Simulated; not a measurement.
# CuNi3N: one candidate structure

Where does CuNi3N go from the start given, structure listed in a database for this formula (Pm-3m, No. 221)?

Program: an electronic-structure code. Level of theory: DFT PBE, scalar-relativistic, plane waves, PAW. These are calculated values, not measurements.

## Step 1: The structure to begin with

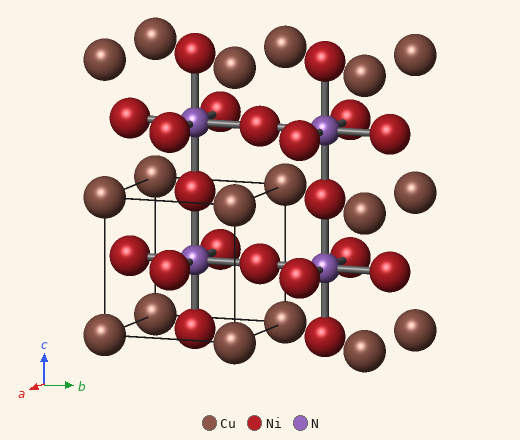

Start, viewed slightly off an axis; copper brown, nickel red, nitrogen purple. 1×2×2 cells are drawn. Atoms on the faces are drawn again on the opposite ones.

Structure file:

```cif
data_structure
_symmetry_space_group_name_H-M 'Pm-3m'
_symmetry_Int_Tables_number 221
_cell_length_a 3.7021
_cell_length_b 3.7021
_cell_length_c 3.7021
_cell_angle_alpha 90.000
_cell_angle_beta 90.000
_cell_angle_gamma 90.000
_cell_volume 50.74
loop_
_atom_site_label
_atom_site_type_symbol
_atom_site_symmetry_multiplicity
_atom_site_Wyckoff_symbol
_atom_site_fract_x
_atom_site_fract_y
_atom_site_fract_z
_atom_site_occupancy
Cu1 Cu 1 a 0.00000 0.00000 0.00000 1
Ni1 Ni 3 c 0.00000 0.50000 0.50000 1
N1 N 1 b 0.50000 0.50000 0.50000 1
```

## Step 2: A first look at the start

Contents of input.yaml:

```yaml
crystal:
  lattice:
    - [3.7021274633, 0.0, 0.0]
    - [0.0, 3.7021274633, 0.0]
    - [0.0, 0.0, 3.7021274633]
  atoms:
    - { symbol: Cu, position: [0.0, 0.0, 0.0], spin: 1.0 }
    - { symbol: Ni, position: [0.0, 0.5, 0.5], spin: 2.0 }
    - { symbol: Ni, position: [0.5, 0.5, 0.0], spin: 2.0 }
    - { symbol: Ni, position: [0.5, 0.0, 0.5], spin: 2.0 }
    - { symbol: "N", position: [0.5, 0.5, 0.5] }
basis:
  ecutwfc: 420
kpoints:
  mp_grid: { grid: [6, 6, 6] }
hamiltonian:
  xc: pbe
scf:
  occupations: { method: gaussian, width: 0.1 }
  lower_state_search: "off"
output:
  forces: true
  stress: true
  eigenvalues: true
  populations: true
magnetization:
  spin_polarized: true
```

On the command line:

```
$ dft run input.yaml --threads 1 --pin off --max-ram 2560MiB --backend cpu --events-out ev --progress --plain --runs-dir out
```

Log, cut to the lines that bear on the results:

```text
[...]
SCF converged after 21 iterations
Magnetization: 0.0000 μB (39.0000 up, 39.0000 down)
Absolute magnetization: 0.0000 μB (∫|ρ↑−ρ↓|, with the PAW one-centre terms)
Spin contamination: 0.0000 ħ² per cell (⟨S²⟩ above its minimum at these occupations)
Per-site moments (μB) at R_I (Å): [(-1.5923723873016145e-6, 1.0798422665730074), (1.2697277529254529e-5, 0.7635637893056251), (1.2697277529056655e-5, 0.7635637893056251), (1.2697277529656756e-5, 0.7635637893056251), (1.8346992150713888e-6, 0.7635637893056251)]
Free energy (F): -24528.309300 eV
[...]
E sigma→0 (E₀):  -24528.297737 eV
Entropy (-TS):   -0.023126 eV (-4.625 meV/atom)
Fermi energy:    17.020326 eV
[...]
--- Forces (eV/Å), atoms counted from 1 ---
  atom   1  Cu     0.00000000     0.00000000     0.00000000
  atom   2  Ni     0.00000000     0.00000000     0.00000000
  atom   3  Ni    -0.00000000    -0.00000000     0.00000000
  atom   4  Ni    -0.00000000    -0.00000000    -0.00000000
  atom   5  N      0.00000000    -0.00000000    -0.00000000
[...]
--- Stress (GPa, compression-positive) ---
        6.409044      -0.000000       0.000000
       -0.000000       6.409044       0.000000
        0.000000       0.000000       6.409044
  P = ⅓ Tr σ = 6.4090 GPa (64.090 kbar)
--- Band table (eV; the first three rows and the last of 40) ---
[...]
--- Löwdin populations: 5 sites ---
  site symbol       q [e]    m [muB]
     0     Cu     18.7707    -0.0000
     1     Ni     17.5514     0.0000
     2     Ni     17.5514     0.0000
     3     Ni     17.5514     0.0000
     4      N      5.8246     0.0000
  spilling = 0.009621 (of n_electrons = 78.000000)
```

Wall time 14 s (1 thread of Arm Neoverse V2, shared host); peak memory 0.38 GiB.

Per atom:

| atom | Löwdin electrons |
| --- | --- |
| Cu1 | 18.77 |
| Ni2 | 17.55 |
| Ni3 | 17.55 |
| Ni4 | 17.55 |
| N5 | 5.82 |

The Löwdin counts miss 0.75 of the 78 electrons, which the atomic orbitals do not span, so they are no charges.

From the probe: pressure 6.4 GPa, largest force 0.00 eV/Å, gap on this mesh none (metal). Stress or forces are large, so a loose relaxation on a coarse mesh comes first.

## Step 3: Rough relaxation on the coarse mesh

Contents of input.yaml:

```yaml
crystal:
  lattice:
    - [3.7021274633, 0.0, 0.0]
    - [0.0, 3.7021274633, 0.0]
    - [0.0, 0.0, 3.7021274633]
  atoms:
    - { symbol: Cu, position: [0.0, 0.0, 0.0] }
    - { symbol: Ni, position: [0.0, 0.5, 0.5] }
    - { symbol: Ni, position: [0.5, 0.5, 0.0] }
    - { symbol: Ni, position: [0.5, 0.0, 0.5] }
    - { symbol: "N", position: [0.5, 0.5, 0.5] }
basis:
  ecutwfc: 420
kpoints:
  mp_grid: { grid: [6, 6, 6] }
hamiltonian:
  xc: pbe
scf:
  occupations: { method: gaussian, width: 0.1 }
  lower_state_search: "off"
output:
  forces: true
  stress: true
  eigenvalues: true
relax:
  adjacent_minimum: "off"
  f_tol: 0.04
  max_steps: 70
  cell: { stress_tol: 0.4 }
```

On the command line:

```
$ dft run input.yaml --threads 1 --pin off --max-ram 2560MiB --backend cpu --events-out ev --progress --plain --runs-dir out
```

Log:

```text
Warning: RAYON_NUM_THREADS=1 ignored (pool sized by the plan → 1); use --threads N
Engine: dft, aarch64-unknown-linux-gnu
Pseudopotentials: kind: paw
Pseudopotential: Cu, paw, valence charge 19, recommended cutoff 420 eV (normal), Cu.paw
Pseudopotential: Ni, paw, valence charge 18, recommended cutoff 420 eV (normal), Ni.paw
Pseudopotential: N, paw, valence charge 5, recommended cutoff 420 eV (normal), N.paw
Functional definition: PBE
  parameter kappa = 0.804
  parameter beta = 0.06672455060314922
  exchange = pbe_x(kappa = kappa, mu = beta*pi^2/3)
  correlation = pbe_c(beta = beta)
Crystal: 5 atoms, lattice volume = 50.740 Å³
Basis set: ecut = 420 eV, 1021 PW (Γ), exchange–correlation on 50×50×50 points (8 copies of the dense FFT grid, shifted against one another)
Bands: 47, of which v1, the nominal top of the filled ones, is band 39 counted from 1 (38 counted from 0)
Symmetry: 48 space group operations
Space group: Pm-3m (ITA 221), of the structure as read, at distance tolerance 3.7e-5 Å
k-points: 20 of 216
Non-local potential: Cu, projectors of the file, l = 0: 3, l = 1: 2, l = 2: 3, l = 3: 1
Non-local potential: Ni, projectors of the file, l = 0: 3, l = 1: 2, l = 2: 3, l = 3: 1
Non-local potential: N, projectors of the file, l = 0: 2, l = 1: 2, l = 2: 1
PAW form: soft (Blöchl's): semilocal exchange-correlation on the pseudo side does not see the compensation charge
PAW one-centre angular grid: Cu, 590 points (default); XC on 64 Gauss nodes
PAW one-centre angular grid: Ni, 590 points (default); XC on 64 Gauss nodes
PAW one-centre angular grid: N, 110 points (default); XC on 64 Gauss nodes
Initial density: superposition of atomic densities (neutral atoms: chi_scale 0, normalization atom), corrected by the library's trained network
Initial wavefunctions: pseudopotential atomic-orbital guess
Functional: x = pbe(κ = 0.804, μ = 0.2195149727645171), c = pbe(β = 0.06672455060314922)
SCF iter   1: F=—  HF=-24528.323610 eV  |F-HF|=—  |Δ(HF+E_count)|=         —  Δρ=1.25e-2  dr2=8.79e-2  ethr=1.77e-3  ⟨swp⟩=6.0  Hψ=3013  notcnv=0  defer=13
preconditioner: auto → Kerker (q_TF=auto, 2.931 Å⁻¹)  [metal: Δε(μ)=0.069 eV  Ē_g=8.739 eV  σ=0.100 eV  W_gap=0.37  n_scr=18 (ndim 8)  ℏωp=35.4 eV  f_vac=0.000  D(μ)=4.72/eV (n_scr^D=56)]
SCF iter   2: F=—  HF=-24528.314399 eV  |F-HF|=—  |Δ(HF+E_count)|=   9.21e-3  Δρ=4.31e-3  dr2=1.93e-2  ethr=1.13e-4  ⟨swp⟩=1.8  Hψ=1334  notcnv=0  defer=15
SCF iter   3: F=—  HF=-24528.310558 eV  |F-HF|=—  |Δ(HF+E_count)|=   3.84e-3  Δρ=2.45e-3  dr2=6.21e-3  ethr=2.48e-5  ⟨swp⟩=1.8  Hψ=1126  notcnv=0  defer=15
SCF iter   4: F=—  HF=-24528.309529 eV  |F-HF|=—  |Δ(HF+E_count)|=   1.03e-3  Δρ=1.03e-3  dr2=5.69e-4  ethr=7.96e-6  ⟨swp⟩=1.9  Hψ=1024  notcnv=0  defer=15
SCF iter   5: F=—  HF=-24528.309454 eV  |F-HF|=—  |Δ(HF+E_count)|=   7.50e-5  Δρ=5.81e-4  dr2=9.61e-5  ethr=7.30e-7  ⟨swp⟩=2.0  Hψ=1654  notcnv=0  defer=15
SCF iter   6: F=—  HF=-24528.309297 eV  |F-HF|=—  |Δ(HF+E_count)|=   1.58e-4  Δρ=1.18e-4  dr2=5.05e-6  ethr=1.23e-7  ⟨swp⟩=2.2  Hψ=1451  notcnv=0  defer=15
SCF iter   7: F=—  HF=-24528.309300 eV  |F-HF|=—  |Δ(HF+E_count)|=   3.07e-6  Δρ=3.29e-5  dr2=5.93e-7  ethr=6.48e-9  ⟨swp⟩=2.0  Hψ=1631  notcnv=0  defer=15
SCF iter   8: F=-24528.309300 eV  HF=-24528.309300 eV  |F-HF|=1.45e-8  |Δ(HF+E_count)|=   4.37e-8  Δρ=1.10e-5  dr2=3.79e-8  ethr=1.28e-10  ⟨swp⟩=9.3  Hψ=4347  notcnv=0
SCF 1 converged in 8 iterations: F = -24528.309300 eV  dr2 = 3.79e-8
relax step   1: F+E_penalty+E_count = -24528.30929965 eV  Δ(F+E_penalty+E_count) = +0.000e0 eV  max|allowed force component| = 1.683e-28 eV/Å  Δτ_max = 0.0000 Å  P = +6.410 GPa  Ω = 50.740 Å³  (8 SCF iters, dr2 threshold 1.00e-7 eV, accepted)
Crystal: 5 atoms, lattice volume = 51.436 Å³
Initial density: handed on by an earlier stage of this run
Initial wavefunctions: those handed on with the density
iter 1 solved again at ethr=8.62e-6 eV; its pass at ethr=3.10e-3 eV (dr2=6.72e-3 eV) is discarded
SCF iter   1: F=—  HF=-24528.330335 eV  |F-HF|=—  |Δ(HF+E_count)|=         —  Δρ=3.98e-3  dr2=6.65e-3  ethr=8.62e-6  ⟨swp⟩=1.1  Hψ=3894  notcnv=0
preconditioner: auto → Kerker (q_TF=auto, 2.924 Å⁻¹)  [metal: Δε(μ)=0.040 eV  Ē_g=8.633 eV  σ=0.100 eV  W_gap=0.22  n_scr=18 (ndim 8)  ℏωp=35.1 eV  f_vac=0.000  D(μ)=4.71/eV (n_scr^D=56)]
SCF iter   2: F=—  HF=-24528.329461 eV  |F-HF|=—  |Δ(HF+E_count)|=   8.74e-4  Δρ=1.10e-3  dr2=8.03e-4  ethr=8.53e-6  ⟨swp⟩=2.0  Hψ=1078  notcnv=0
SCF iter   3: F=—  HF=-24528.329255 eV  |F-HF|=—  |Δ(HF+E_count)|=   2.06e-4  Δρ=6.70e-4  dr2=3.47e-4  ethr=1.03e-6  ⟨swp⟩=2.2  Hψ=1230  notcnv=0
SCF iter   4: F=—  HF=-24528.329105 eV  |F-HF|=—  |Δ(HF+E_count)|=   1.50e-4  Δρ=1.94e-4  dr2=2.28e-5  ethr=4.45e-7  ⟨swp⟩=1.9  Hψ=1039  notcnv=0
SCF iter   5: F=—  HF=-24528.329109 eV  |F-HF|=—  |Δ(HF+E_count)|=   3.06e-6  Δρ=8.14e-5  dr2=2.12e-6  ethr=2.92e-8  ⟨swp⟩=2.0  Hψ=1696  notcnv=0
SCF iter   6: F=-24528.329108 eV  HF=-24528.329108 eV  |F-HF|=4.18e-7  |Δ(HF+E_count)|=   2.92e-7  Δρ=2.90e-5  dr2=4.62e-7  ethr=6.41e-10  ⟨swp⟩=5.8  Hψ=4070  notcnv=0
SCF 2 converged in 6 iterations: F = -24528.329108 eV  dr2 = 4.62e-7
relax step   2: F+E_penalty+E_count = -24528.32910779 eV  Δ(F+E_penalty+E_count) = -1.981e-2 eV  max|allowed force component| = 2.230e-29 eV/Å  Δτ_max = 0.0000 Å  P = +3.332 GPa  Ω = 51.436 Å³  energy of the carried Pulay correction = -1.271e-3 eV  (6 SCF iters, dr2 threshold 5.00e-7 eV, accepted)
Crystal: 5 atoms, lattice volume = 52.212 Å³
iter 1 solved again at ethr=1.03e-5 eV; its pass at ethr=3.10e-3 eV (dr2=8.03e-3 eV) is discarded
SCF iter   1: F=—  HF=-24528.337485 eV  |F-HF|=—  |Δ(HF+E_count)|=         —  Δρ=4.32e-3  dr2=7.95e-3  ethr=1.03e-5  ⟨swp⟩=1.1  Hψ=3892  notcnv=0
preconditioner: auto → Kerker (q_TF=auto, 2.917 Å⁻¹)  [metal: Δε(μ)=0.031 eV  Ē_g=8.519 eV  σ=0.100 eV  W_gap=0.17  n_scr=26 (ndim 8)  ℏωp=34.9 eV  f_vac=0.000  D(μ)=4.83/eV (n_scr^D=56)]
SCF iter   2: F=—  HF=-24528.336454 eV  |F-HF|=—  |Δ(HF+E_count)|=   1.03e-3  Δρ=1.19e-3  dr2=9.60e-4  ethr=1.02e-5  ⟨swp⟩=2.0  Hψ=1082  notcnv=0
SCF iter   3: F=—  HF=-24528.336207 eV  |F-HF|=—  |Δ(HF+E_count)|=   2.46e-4  Δρ=7.39e-4  dr2=4.25e-4  ethr=1.23e-6  ⟨swp⟩=2.1  Hψ=1189  notcnv=0
SCF iter   4: F=—  HF=-24528.336068 eV  |F-HF|=—  |Δ(HF+E_count)|=   1.39e-4  Δρ=2.12e-4  dr2=2.76e-5  ethr=5.45e-7  ⟨swp⟩=1.9  Hψ=1055  notcnv=0
SCF iter   5: F=—  HF=-24528.336072 eV  |F-HF|=—  |Δ(HF+E_count)|=   3.96e-6  Δρ=9.16e-5  dr2=2.80e-6  ethr=3.54e-8  ⟨swp⟩=2.0  Hψ=1696  notcnv=0
SCF iter   6: F=—  HF=-24528.336072 eV  |F-HF|=—  |Δ(HF+E_count)|=   4.92e-7  Δρ=3.22e-5  dr2=5.80e-7  ethr=6.41e-10  ⟨swp⟩=6.2  Hψ=4082  notcnv=0
SCF iter   7: F=-24528.336072 eV  HF=-24528.336072 eV  |F-HF|=4.95e-8  |Δ(HF+E_count)|=   1.94e-8  Δρ=1.13e-5  dr2=9.78e-8  ethr=6.41e-10  ⟨swp⟩=5.0  Hψ=3761  notcnv=0
SCF 3 converged in 7 iterations: F = -24528.336072 eV  dr2 = 9.78e-8
relax step   3: F+E_penalty+E_count = -24528.33607158 eV  Δ(F+E_penalty+E_count) = -6.964e-3 eV  max|allowed force component| = 2.679e-29 eV/Å  Δτ_max = 0.0000 Å  P = +0.167 GPa  Ω = 52.212 Å³  energy of the carried Pulay correction = -2.666e-3 eV  (7 SCF iters, dr2 threshold 5.00e-7 eV, accepted)
Initial wavefunctions: pseudopotential atomic-orbital guess (no wavefunctions were taken with the density)
iter 1 solved again at ethr=5.04e-8 eV; its pass at ethr=3.10e-3 eV (dr2=3.93e-5 eV) is discarded
SCF iter   1: F=—  HF=-24528.337544 eV  |F-HF|=—  |Δ(HF+E_count)|=         —  Δρ=1.02e-3  dr2=1.28e-5  ethr=5.04e-8  ⟨swp⟩=3.2  Hψ=5776  notcnv=0
preconditioner: auto → Kerker (q_TF=auto, 2.917 Å⁻¹)  [metal: Δε(μ)=0.031 eV  Ē_g=8.508 eV  σ=0.100 eV  W_gap=0.17  n_scr=26 (ndim 8)  ℏωp=34.9 eV  f_vac=0.000  D(μ)=4.87/eV (n_scr^D=56)]
SCF iter   2: F=—  HF=-24528.338588 eV  |F-HF|=—  |Δ(HF+E_count)|=   1.04e-3  Δρ=5.21e-4  dr2=3.42e-6  ethr=1.64e-8  ⟨swp⟩=2.0  Hψ=1101  notcnv=0
SCF iter   3: F=—  HF=-24528.338995 eV  |F-HF|=—  |Δ(HF+E_count)|=   4.07e-4  Δρ=2.37e-5  dr2=4.99e-8  ethr=4.38e-9  ⟨swp⟩=1.8  Hψ=994  notcnv=0
SCF iter   4: F=—  HF=-24528.338996 eV  |F-HF|=—  |Δ(HF+E_count)|=   4.74e-7  Δρ=7.35e-6  dr2=3.11e-8  ethr=6.40e-11  ⟨swp⟩=2.0  Hψ=1716  notcnv=0
SCF iter   5: F=—  HF=-24528.338996 eV  |F-HF|=—  |Δ(HF+E_count)|=  9.75e-10  Δρ=3.21e-6  dr2=7.92e-9  ethr=3.99e-11  ⟨swp⟩=1.3  Hψ=954  notcnv=0
SCF iter   6: F=-24528.338996 eV  HF=-24528.338996 eV  |F-HF|=8.00e-10  |Δ(HF+E_count)|=  1.02e-10  Δρ=1.06e-6  dr2=7.77e-10  ethr=4.10e-12  ⟨swp⟩=4.2  Hψ=3362  notcnv=0
SCF 4 converged in 6 iterations: F = -24528.338996 eV  dr2 = 7.77e-10
relax step   4: F+E_penalty+E_count = -24528.33899580 eV  Δ(F+E_penalty+E_count) = -2.924e-3 eV  max|allowed force component| = 2.146e-29 eV/Å  Δτ_max = 0.0000 Å  P = +0.221 GPa  Ω = 52.212 Å³  stress off target by 2.21e-1 GPa  SCF on the basis re-selected at this cell (its energy is not comparable with the rows above)  (6 SCF iters)
basis re-selected at this cell: Δ(F+E_penalty+E_count) = -2.924e-3 eV, ΔP = +0.054 GPa vs the last step (what re-selecting the basis moved, of the pressure what is left beyond the Pulay correction that the steps carried, after the strain that the cell walked since its last selection, with what the two solves' SCF thresholds leave and, on support functions, any second-order correction that the steps lacked; it is no measure of the basis error at this ecutwfc). This SCF's stress stands 2.21e-1 GPa from its target on what of the cell is left free (relax.cell.stress_tol is 4.00e-1 GPa) and its largest allowed force component is 2.15e-29 eV/Å (relax.f_tol is 4.00e-2 eV/Å): within both
SCF converged after 6 iterations
Free energy (F): -24528.338996 eV
Harris-Foulkes:  -24528.338996 eV  (|F-HF|=8.00e-10)
Internal energy: -24528.314642 eV  (E = F + TS)
E sigma→0 (E₀):  -24528.326819 eV
Entropy (-TS):   -0.024353 eV (-4.871 meV/atom)
Fermi energy:    16.397592 eV
--- Per-component energies (eV) ---
  E_band       = -1271.032707
  E_kinetic    = 1279.062047
  E_local      = -15221.407010  (includes V_loc(G=0)·N_el)
  E_nonlocal   = 2356.768768
  E_hartree    = 6449.495066
  E_xc         = -402.230092
  E_vxc        = -517.715581  (∫ρ·V_xc dr)
  E_paw        = -6690.371637  (= ΣΔE_a)
  E_vpaw       = -2066.730832  (= ΣTr[D̂ρ^β])
  E_aug_tail   = 0.001295  (compensation charges beyond the density's cutoff)
  E_ewald      = -12299.633079
  E_smearing   = -0.024353  (= −TS)
  E_closure    = -0.000000  (closes the sum)
  Σ components = -24528.338996   (vs F -24528.338996, Δ=0.00e0)
--- Forces (eV/Å), atoms counted from 1 ---
  atom   1  Cu     0.00000000    -0.00000000    -0.00000000
  atom   2  Ni    -0.00000000    -0.00000000    -0.00000000
  atom   3  Ni     0.00000000     0.00000000    -0.00000000
  atom   4  Ni    -0.00000000     0.00000000     0.00000000
  atom   5  N      0.00000000     0.00000000     0.00000000
  max |Σ_I F_I| component: 1.89e-29 eV/Å
--- Stress (GPa, compression-positive) ---
        0.220646       0.000000       0.000000
        0.000000       0.220646      -0.000000
        0.000000      -0.000000       0.220646
  P = ⅓ Tr σ = 0.2206 GPa (2.206 kbar)
--- Band table (eV; the first three rows and the last of 20) ---
  k-point 0: bands = ["-95.4026", "-86.7716", "-86.7558", "-86.7558", "-52.7872", "-52.7872", "-52.7872", "-47.6782", "-47.6782", "-47.6782", "-46.9260", "-46.9260", "-46.9260", "-46.9172", "-46.9172", "-46.9172", "-1.0516", "9.5610", "11.3140", "11.3140", "11.3140", "12.6031", "12.6031", "12.7637", "12.7637", "12.7637", "14.2523", "14.2523", "14.2523", "14.8502", "14.8502", "15.4393", "15.4393", "15.8457", "15.8457", "15.8457", "15.9721", "15.9721", "15.9721", "16.1748", "18.2848", "21.2427", "21.2427", "21.2427", "23.3447", "23.3447", "28.9042"]
  k-point 1: bands = ["-95.4025", "-86.7706", "-86.7567", "-86.7558", "-52.7873", "-52.7872", "-52.7872", "-47.6779", "-47.6779", "-47.6778", "-46.9267", "-46.9255", "-46.9255", "-46.9179", "-46.9179", "-46.9173", "-0.9350", "9.5193", "10.7965", "11.0891", "11.0891", "12.6948", "12.7482", "12.8503", "13.0344", "13.0344", "14.1564", "14.3253", "14.3253", "14.8611", "15.0561", "15.3439", "15.4212", "15.7664", "15.7664", "15.8459", "15.8660", "15.8660", "15.9694", "16.0780", "18.4891", "20.0643", "21.5790", "21.5790", "23.4551", "24.8294", "27.8628"]
  k-point 2: bands = ["-95.4026", "-86.7682", "-86.7591", "-86.7558", "-52.7874", "-52.7872", "-52.7872", "-47.6774", "-47.6774", "-47.6770", "-46.9283", "-46.9242", "-46.9242", "-46.9197", "-46.9197", "-46.9176", "-0.6828", "8.7670", "10.7672", "10.7672", "11.0476", "12.6727", "13.0805", "13.0865", "13.4815", "13.4815", "13.9073", "14.4397", "14.4397", "14.8511", "14.9432", "14.9961", "15.3773", "15.3773", "15.4209", "15.8312", "15.8463", "15.9276", "15.9276", "15.9643", "18.7124", "19.3044", "22.2816", "22.2816", "23.8332", "26.0182", "26.9474"]
  k-point 19: bands = ["-95.4026", "-86.7610", "-86.7610", "-86.7610", "-52.7876", "-52.7876", "-52.7876", "-47.7540", "-47.6376", "-47.6376", "-46.9559", "-46.9559", "-46.9559", "-46.8902", "-46.8902", "-46.8902", "0.4967", "8.2719", "8.2719", "8.2719", "12.3770", "13.1725", "13.1725", "13.1725", "14.2788", "14.2788", "14.4314", "14.4314", "14.4314", "15.3222", "15.3222", "15.3222", "15.7479", "15.7479", "15.7479", "15.9331", "15.9331", "15.9331", "15.9371", "15.9371", "17.9078", "17.9078", "17.9078", "20.5399", "25.5671", "25.5671", "25.5671"]
--- Relaxed structure (3 steps of the walk, 3 accepted, 1 SCFs on fresh bases) ---
  F+E_penalty+E_count = -24528.33899580 eV   max|allowed force component| = 2.146e-29 eV/Å   (the final SCF, on the basis selected at the relaxed cell)
  cell:  # Å, volume = 52.2116 Å³
    - [3.737567164205467, 4.012354050806741e-36, 9.629649721936178e-35]
    - [3.25000678115346e-34, 3.737567164205467, 0.0]
    - [2.246918268451775e-34, 0.0, 3.737567164205467]
  atoms:
    - { symbol: Cu, position: [1.7080638218908343e-34, -1.3005562095573069e-34, -2.6011124191157054e-35] }
    - { symbol: Ni, position: [-1.7600860702700896e-34, 0.5, 0.5] }
    - { symbol: Ni, position: [0.5, 0.5, 1.7340749460782544e-35] }
    - { symbol: Ni, position: [0.5, 1.1271487149497983e-34, 0.5] }
    - { symbol: N, position: [0.5, 0.5, 0.5] }
```

Wall time 12 s (1 thread of Arm Neoverse V2, shared host); peak memory 0.36 GiB.

Relaxation path:

| step | energy from step 1 (eV/cell) | largest force component (eV/Å) | pressure (GPa) | volume (Å³) |
| --- | --- | --- | --- | --- |
| 1 | 0.0000 | 0.0000 | 6.41 | 50.74 |
| 2 | -0.0198 | 0.0000 | 3.33 | 51.44 |
| 3 | -0.0268 | 0.0000 | 0.17 | 52.21 |
| 4 | -0.0297 | 0.0000 | 0.22 | 52.21 |

Step 1 is the start. Step 4 repeats the geometry before it on a plane-wave basis chosen anew for that cell, so its energy need not be comparable with the rows above.

|  | before | after | change |
| --- | --- | --- | --- |
| a (Å) | 3.702 | 3.738 | +1.0 % |
| b (Å) | 3.702 | 3.738 | +1.0 % |
| c (Å) | 3.702 | 3.738 | +1.0 % |
| volume (Å³/atom) | 10.15 | 10.44 | +2.9 % |
| shortest distance (Å) | 1.851 | 1.869 | +1.0 % |
| space group (0.01 Å) | Pm-3m | Pm-3m | same |

The run keeps the 48 symmetry operations of the start, so it could not have lowered the symmetry.

(Continued in part 2 of 2.)
